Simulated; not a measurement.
# B₂H (quartet): correlated methods under varied settings at a displaced geometry (v2)

What do other methods and options give for B₂H (quartet) at this geometry, and how long do they take?

Program: an electronic-structure code, Gaussian basis. Level of theory: the settings change from run to run. These are calculated values, not measurements.

22 further runs of the same task are left out: 4 for a known fault of the program, 5 that didn't finish, 13 set aside as unsound or not needed.

### 1 The system

The geometry is a PBE0/def2-TZVP stationary point (not a proven minimum) with its atoms shifted at random (size 0.100 Å).

3 atoms, charge 0, spin multiplicity 4.

Atoms are counted from 1 here; the program's logs count them from 0.

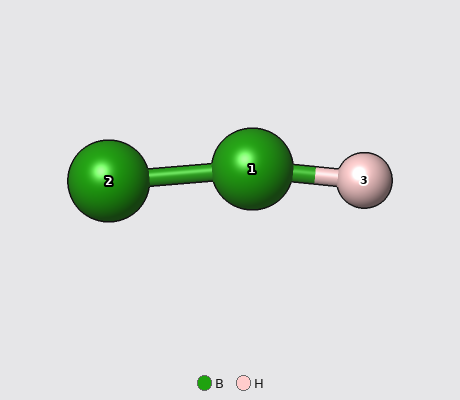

The structure; boron green, hydrogen pink; atoms are numbered from 1 in the order of the file.

### 2 MRCISD+Q(relaxed)(7,6)/cc-pVDZ

File in.yaml:

```yaml
crystal:
  periodic: [false, false, false]
  atoms:
    - {symbol: B, position_ang: [0.084376, 0.005225, 0.109058]}
    - {symbol: B, position_ang: [-0.080498, 0.013599, -1.399776]}
    - {symbol: H, position_ang: [-0.003878, -0.018825, 1.290718]}
basis:
  gaussian: {orbitals: cc-pVDZ}
magnetization: {spin_polarized: false, initial_magnetization: 3}
correlation: {method: fic_mrcisd_q_relaxed, electrons: valence, active_space: {window: {electrons: 7, orbitals: 6}}}
```

Started as:

```
> dft run in.yaml --threads 1 --pin off --events-out ev --progress --plain --max-ram 2393MiB
```

The program printed:

```text
Functional definition: HF
  name "HF"
  cite "Fock, Z. Phys. 61, 126 (1930) doi:10.1007/BF01340294"
  parent pbe
  exchange = exact_x
  correlation = 0
308 factors; integrals over basis functions are off by at most 1.3e-3 eV
mean field evaluation 1: about -1353.5152 eV, gradient 1.0e1 eV
mean field evaluation 2: about -1353.5181 eV, gradient 1.0e1 eV
mean field evaluation 4: about -1354.9539 eV, gradient 1.2e0 eV
mean field evaluation 8: about -1354.9944 eV, gradient 1.6e-3 eV
mean field -1354.99439874 eV, -49.7951257054 hartree, gradient 2.7e-6 eV, S^2 3.750000; 0 other end points of the search recorded, 0 dependent functions left out
reference -1354.99439874 eV, -49.7951257054 hartree; 7, 4 occupied and 26, 29 virtual orbitals, 308 factors
state -1355.39150784 eV, -49.8097191957 hartree
contracted CI cycle   1: correlation 0.00000000 eV, 0.0000000000 hartree, residual 1.23e1 eV
contracted CI cycle   2: correlation -2.81661117 eV, -0.1035085512 hartree, residual 2.58e0 eV
contracted CI cycle   3: correlation -2.96236140 eV, -0.1088647733 hartree, residual 9.71e-1 eV
contracted CI cycle   4: correlation -2.98238689 eV, -0.1096006965 hartree, residual 3.70e-1 eV
contracted CI cycle   5: correlation -2.98567548 eV, -0.1097215502 hartree, residual 1.63e-1 eV
contracted CI cycle   6: correlation -2.98627172 eV, -0.1097434615 hartree, residual 7.11e-2 eV
contracted CI cycle   7: correlation -2.98637540 eV, -0.1097472717 hartree, residual 2.92e-2 eV
contracted CI cycle   8: correlation -2.98639412 eV, -0.1097479596 hartree, residual 1.20e-2 eV
contracted CI cycle   9: correlation -2.98639690 eV, -0.1097480617 hartree, residual 4.44e-3 eV
contracted CI cycle  10: correlation -2.98639736 eV, -0.1097480786 hartree, residual 1.74e-3 eV
contracted CI cycle  11: correlation -2.98639742 eV, -0.1097480811 hartree, residual 6.70e-4 eV
state -1355.39150784 eV, -49.8097191957 hartree; corrected -1358.59758840 eV, -49.9275404833 hartree
state -1355.24955819 eV, -49.8045026422 hartree
contracted CI cycle   1: correlation 0.00000000 eV, 0.0000000000 hartree, residual 1.28e1 eV
contracted CI cycle   2: correlation -2.94010265 eV, -0.1080467794 hartree, residual 2.88e0 eV
contracted CI cycle   3: correlation -3.10673104 eV, -0.1141702601 hartree, residual 9.83e-1 eV
contracted CI cycle   4: correlation -3.12695289 eV, -0.1149133992 hartree, residual 3.89e-1 eV
contracted CI cycle   5: correlation -3.13053560 eV, -0.1150450615 hartree, residual 1.60e-1 eV
contracted CI cycle   6: correlation -3.13112382 eV, -0.1150666779 hartree, residual 7.19e-2 eV
contracted CI cycle   7: correlation -3.13123422 eV, -0.1150707352 hartree, residual 2.92e-2 eV
contracted CI cycle   8: correlation -3.13125254 eV, -0.1150714084 hartree, residual 1.22e-2 eV
contracted CI cycle   9: correlation -3.13125546 eV, -0.1150715156 hartree, residual 4.70e-3 eV
contracted CI cycle  10: correlation -3.13125595 eV, -0.1150715337 hartree, residual 1.85e-3 eV
contracted CI cycle  11: correlation -3.13125604 eV, -0.1150715369 hartree, residual 7.57e-4 eV
state -1355.24955819 eV, -49.8045026422 hartree; corrected -1358.61381656 eV, -49.9281368571 hartree
state -1355.24955819 eV, -49.8045026422 hartree; corrected -1358.61381656 eV, -49.9281368571 hartree
the orbitals are reached from a further start. From the first start the search ends at -1355.39150748 eV, -49.8097191826 hartree
WARN: the results are in doubt because another end's mean lies 0.142 eV lower, and its corrected mean 0.016 eV higher
Total energy: -1358.61381656 eV, -49.9281368571 hartree
In doubt: another end's mean lies 0.142 eV lower, and its corrected mean 0.016 eV higher
```

It took 1.1 s on 1 thread of Intel Xeon 6975P-C, shared host.

From the report: 55 determinants; active occupations 2.00, 1.99, 1.00, 1.00, 1.00, 0.02. Mind the lines of doubt at the end of the log.

### 3 BCCD(T) on UHF/cc-pVDZ

File in.yaml:

```yaml
crystal:
  periodic: [false, false, false]
  atoms:
    - {symbol: B, position_ang: [0.084376, 0.005225, 0.109058]}
    - {symbol: B, position_ang: [-0.080498, 0.013599, -1.399776]}
    - {symbol: H, position_ang: [-0.003878, -0.018825, 1.290718]}
basis:
  gaussian: {orbitals: cc-pVDZ}
magnetization: {spin_polarized: true, initial_magnetization: 3}
hamiltonian: {pseudopotentials: {relativity: none}}
correlation: {method: bccd_t, electrons: all}
scf: {omitted_lower_state_checks: [cluster_reference]}
```

Same command.

The program printed:

```text
Functional definition: HF
  name "HF"
  cite "Fock, Z. Phys. 61, 126 (1930) doi:10.1007/BF01340294"
  parent pbe
  exchange = exact_x
  correlation = 0
these checks for a lower state are left out or cut short: cluster_reference
308 factors; integrals over basis functions are off by at most 1.3e-3 eV
mean field evaluation 1: about -1353.6240 eV, gradient 8.9e0 eV
mean field evaluation 2: about -1353.6273 eV, gradient 8.9e0 eV
mean field evaluation 4: about -1354.9548 eV, gradient 1.5e0 eV
mean field evaluation 8: about -1355.0345 eV, gradient 3.5e-2 eV
mean field -1355.03453559 eV, -49.7966007077 hartree, gradient 2.8e-6 eV, S^2 3.755179; 0 other end points of the search recorded, 0 dependent functions left out
reference -1355.03453559 eV, -49.7966007077 hartree; 7, 4 occupied and 26, 29 virtual orbitals, 308 factors
second order -2.82022571 eV of doubles, -0.00000000 eV of singles
cycle   1  -3.31652082 eV  change   -5.0e-1 eV  update   5.6e-2
cycle   2  -3.49333838 eV  change   -1.8e-1 eV  update   2.5e-2
cycle   3  -3.50530529 eV  change   -1.2e-2 eV  update   1.1e-2
cycle   4  -3.50522765 eV  change    7.8e-5 eV  update   4.5e-3
cycle   5  -3.50492475 eV  change    3.0e-4 eV  update   1.8e-3
cycle   6  -3.50479970 eV  change    1.3e-4 eV  update   5.3e-4
cycle   7  -3.50494758 eV  change   -1.5e-4 eV  update   1.4e-4
cycle   8  -3.50489523 eV  change    5.2e-5 eV  update   4.9e-5
cycle   9  -3.50486689 eV  change    2.8e-5 eV  update   1.9e-5
cycle  10  -3.50487776 eV  change   -1.1e-5 eV  update   6.3e-6
perturbative correction -0.11565233 eV, -0.0042501448 hartree
Total energy: -1358.65506568 eV, -49.9296527344 hartree
Checks for a lower state left out: cluster_reference
```

It took 0.66 s on 1 thread of Intel Xeon 6975P-C, shared host.

From the report: ⟨S²⟩ of the determinant 3.755 (pure quartet: 3.75); correlation -3.6205 eV; largest double amplitude 0.08.

### 4 HF/aug-cc-pVDZ

File in.yaml:

```yaml
crystal:
  periodic: [false, false, false]
  atoms:
    - {symbol: B, position_ang: [0.084376, 0.005225, 0.109058]}
    - {symbol: B, position_ang: [-0.080498, 0.013599, -1.399776]}
    - {symbol: H, position_ang: [-0.003878, -0.018825, 1.290718]}
basis:
  gaussian: {orbitals: aug-cc-pVDZ, fitting: {mean_field: def2-universal-jkfit}}
magnetization: {spin_polarized: true, initial_magnetization: 3}
hamiltonian: {xc: hf}
output: {orbitals: {seedname: orbitals}}
```

Same command.

The program printed:

```text
Functional definition: HF
  name "HF"
  cite "Fock, Z. Phys. 61, 126 (1930) doi:10.1007/BF01340294"
  parent pbe
  exchange = exact_x
  correlation = 0
168 factors; integrals over basis functions are off by at most 2.4e-1 eV
mean field evaluation 1: about -1353.5273 eV, gradient 9.7e0 eV
mean field evaluation 2: about -1354.6904 eV, gradient 3.9e0 eV
mean field evaluation 4: about -1355.0306 eV, gradient 8.8e-1 eV
mean field evaluation 8: about -1355.0591 eV, gradient 2.5e-5 eV
mean field -1355.05906830 eV, -49.7975022679 hartree, gradient 2.5e-5 eV, S^2 3.755315; 0 other end points of the search recorded, 0 dependent functions left out
reference -1355.05906830 eV, -49.7975022679 hartree; 7, 4 occupied and 48, 51 virtual orbitals, 168 factors
Total energy: -1355.05906830 eV, -49.7975022679 hartree
```

Run time: 0.12 s. Hardware: 1 thread of Intel Xeon 6975P-C, shared host.

From the report: ⟨S²⟩ of the determinant 3.755 (pure quartet: 3.75).

### 5 CCSDT on UHF/cc-pVDZ

File in.yaml:

```yaml
crystal:
  periodic: [false, false, false]
  atoms:
    - {symbol: B, position_ang: [0.084376, 0.005225, 0.109058]}
    - {symbol: B, position_ang: [-0.080498, 0.013599, -1.399776]}
    - {symbol: H, position_ang: [-0.003878, -0.018825, 1.290718]}
basis:
  gaussian: {orbitals: cc-pVDZ, point_charges: [{charge: 0.50, position_ang: [4.055, -0.528, -0.869]}]}
magnetization: {spin_polarized: true, initial_magnetization: 3}
correlation: {method: ccsdt, electrons: outside_noble_gas}
accuracy: high
scf: {omitted_lower_state_checks: [cluster_reference]}
```

Launched as before.

The program printed:

```text
Functional definition: HF
  name "HF"
  cite "Fock, Z. Phys. 61, 126 (1930) doi:10.1007/BF01340294"
  parent pbe
  exchange = exact_x
  correlation = 0
these checks for a lower state are left out or cut short: cluster_reference
635 factors; integrals over basis functions are off by at most 3.1e-9 eV
mean field evaluation 1: about -1353.6520 eV, gradient 8.9e0 eV
mean field evaluation 2: about -1353.6554 eV, gradient 8.9e0 eV
mean field evaluation 4: about -1354.9817 eV, gradient 1.5e0 eV
mean field evaluation 8: about -1355.0618 eV, gradient 3.4e-2 eV
mean field -1355.06183804 eV, -49.7976040539 hartree, gradient 5.4e-8 eV, S^2 3.755276; 0 other end points of the search recorded, 0 dependent functions left out
2 core orbitals not correlated: weight in the atoms' cores, before any rotation towards them, 1.000 or more for the frozen orbitals, at most 0.000 for the correlated occupied ones
reference -1355.06183804 eV, -49.7976040539 hartree; 5, 2 occupied and 26, 29 virtual orbitals, 635 factors
second order -2.73481702 eV of doubles, -0.00000000 eV of singles
cycle   1  -3.22219487 eV  change   -4.9e-1 eV  update   6.2e-2
cycle   2  -3.53305679 eV  change   -3.1e-1 eV  update   3.0e-2
cycle   3  -3.55672941 eV  change   -2.4e-2 eV  update   1.3e-2
cycle   4  -3.56504833 eV  change   -8.3e-3 eV  update   6.8e-3
cycle   5  -3.56702283 eV  change   -2.0e-3 eV  update   2.6e-3
cycle   6  -3.56618900 eV  change    8.3e-4 eV  update   1.2e-3
cycle   7  -3.56665814 eV  change   -4.7e-4 eV  update   4.2e-4
cycle   8  -3.56686581 eV  change   -2.1e-4 eV  update   1.6e-4
cycle   9  -3.56676111 eV  change    1.0e-4 eV  update   7.3e-5
cycle  10  -3.56672606 eV  change    3.5e-5 eV  update   3.3e-5
cycle  11  -3.56673806 eV  change   -1.2e-5 eV  update   1.5e-5
cycle  12  -3.56675556 eV  change   -1.7e-5 eV  update   7.1e-6
cycle  13  -3.56676197 eV  change   -6.4e-6 eV  update   2.4e-6
cycle  14  -3.56676087 eV  change    1.1e-6 eV  update   1.1e-6
cycle  15  -3.56675943 eV  change    1.4e-6 eV  update   5.2e-7
cycle  16  -3.56675918 eV  change    2.5e-7 eV  update   2.4e-7
cycle  17  -3.56675914 eV  change    3.9e-8 eV  update   1.3e-7
cycle  18  -3.56675921 eV  change   -7.6e-8 eV  update   5.9e-8
cycle  19  -3.56675923 eV  change   -1.4e-8 eV  update   3.1e-8
cycle  20  -3.56675925 eV  change   -2.2e-8 eV  update   2.0e-8
cycle  21  -3.56675924 eV  change    8.4e-9 eV  update   2.3e-8
cycle  22  -3.56675925 eV  change   -1.0e-8 eV  update   9.2e-9
cycle  23  -3.56675925 eV  change  -6.7e-10 eV  update   4.1e-9
cycle  24  -3.56675925 eV  change  -2.3e-10 eV  update   1.9e-9
cycle  25  -3.56675925 eV  change   1.1e-10 eV  update  8.9e-10
cycle  26  -3.56675925 eV  change  -3.7e-11 eV  update  3.2e-10
Total energy: -1358.62859729 eV, -49.9286800389 hartree
Checks for a lower state left out: cluster_reference
```

It took 4 s on 1 thread of Intel Xeon 6975P-C, shared host.

From the report: ⟨S²⟩ of the determinant 3.755 (pure quartet: 3.75); correlation -3.5668 eV; T1 0.022; largest double amplitude 0.09.

### 6 CCSDTQ on ROHF/STO-3G

File in.yaml:

```yaml
crystal:
  periodic: [false, false, false]
  atoms:
    - {symbol: B, position_ang: [0.084376, 0.005225, 0.109058]}
    - {symbol: B, position_ang: [-0.080498, 0.013599, -1.399776]}
    - {symbol: H, position_ang: [-0.003878, -0.018825, 1.290718]}
basis:
  gaussian: {orbitals: STO-3G}
magnetization: {spin_polarized: false, initial_magnetization: 3}
correlation: {method: ccsdtq, electrons: all}
scf: {omitted_lower_state_checks: [cluster_reference]}
output: {forces: true}
```

Same command.

The program printed:

```text
Functional definition: HF
  name "HF"
  cite "Fock, Z. Phys. 61, 126 (1930) doi:10.1007/BF01340294"
  parent pbe
  exchange = exact_x
  correlation = 0
these checks for a lower state are left out or cut short: cluster_reference
167 factors; integrals over basis functions are off by at most 3.6e-8 eV
mean field evaluation 1: about -1334.6934 eV, gradient 9.6e0 eV
mean field evaluation 2: about -1334.6991 eV, gradient 9.5e0 eV
mean field evaluation 4: about -1336.1677 eV, gradient 2.3e0 eV
mean field evaluation 8: about -1336.2180 eV, gradient 2.3e-2 eV
mean field evaluation 16: about -1336.1739 eV, gradient 5.6e-1 eV
mean field -1336.21748971 eV, -49.1050870263 hartree, gradient 1.7e-6 eV, S^2 3.750000; 2 other end points of the search recorded, 0 dependent functions left out
reference -1336.21748971 eV, -49.1050870263 hartree; 7, 4 occupied and 4, 7 virtual orbitals, 167 factors
second order -1.51931115 eV of doubles, -0.01988672 eV of singles
cycle   1  -1.91484127 eV  change   -3.7e-1 eV  update   5.7e-2
cycle   2  -2.13892260 eV  change   -2.2e-1 eV  update   2.8e-2
cycle   3  -2.17357361 eV  change   -3.5e-2 eV  update   9.8e-3
cycle   4  -2.17690877 eV  change   -3.3e-3 eV  update   3.2e-3
cycle   5  -2.17612577 eV  change    7.8e-4 eV  update   1.3e-3
cycle   6  -2.17589700 eV  change    2.3e-4 eV  update   4.6e-4
cycle   7  -2.17614170 eV  change   -2.4e-4 eV  update   1.4e-4
cycle   8  -2.17614086 eV  change    8.4e-7 eV  update   6.6e-5
cycle   9  -2.17610111 eV  change    4.0e-5 eV  update   2.5e-5
cycle  10  -2.17611908 eV  change   -1.8e-5 eV  update   9.9e-6
cycle  11  -2.17612044 eV  change   -1.4e-6 eV  update   3.7e-6
cycle  12  -2.17611988 eV  change    5.7e-7 eV  update   1.4e-6
cycle  13  -2.17611876 eV  change    1.1e-6 eV  update   5.0e-7
the calculation of the forces begins
Total energy: -1338.39360847 eV, -49.1850579155 hartree
Atom 0 at     0.084376     0.005225     0.109058 Å, force    -0.566331    -0.032509    -0.910724 eV/Å
Atom 1 at    -0.080498     0.013599    -1.399776 Å, force     0.312843     0.007930     1.202224 eV/Å
Atom 2 at    -0.003878    -0.018825     1.290718 Å, force     0.253489     0.024579    -0.291500 eV/Å
Dipole moment:     0.008674     0.001589    -0.062122 e Å
Checks for a lower state left out: cluster_reference
```

It took 65 s on 1 thread of Intel Xeon 6975P-C, shared host; peak memory 0.74 GiB.

From the report: correlation -2.1761 eV; T1 0.015; largest double amplitude 0.14.

### 7 All runs side by side

 † marks a result that the program doubts.

```csv
level,correlated,functions,energy (eV),time
"MRCISD+Q(relaxed)(7,6)/cc-pVDZ †",valence,33,-1358.6138,1.1 s
BCCD(T) on UHF/cc-pVDZ,all,33,-1358.6551,0.66 s
HF/aug-cc-pVDZ,,55,-1355.0591,0.12 s
CCSDT on UHF/cc-pVDZ (beside a point charge),outside noble gas,33,-1358.6286,4 s
CCSDTQ on ROHF/STO-3G,all,11,-1338.3936,65 s
```

### 8 What came out

```
quantity                        value
    runs                            5
quickest       HF/aug-cc-pVDZ, 0.12 s
 slowest  CCSDTQ on ROHF/STO-3G, 65 s
```

In words: Total energies in different bases, with other cores or another treatment of relativity can't be set against each other. CCSDTQ on ROHF/STO-3G took 542 times as long as HF/aug-cc-pVDZ; the jobs differ in more than the method.
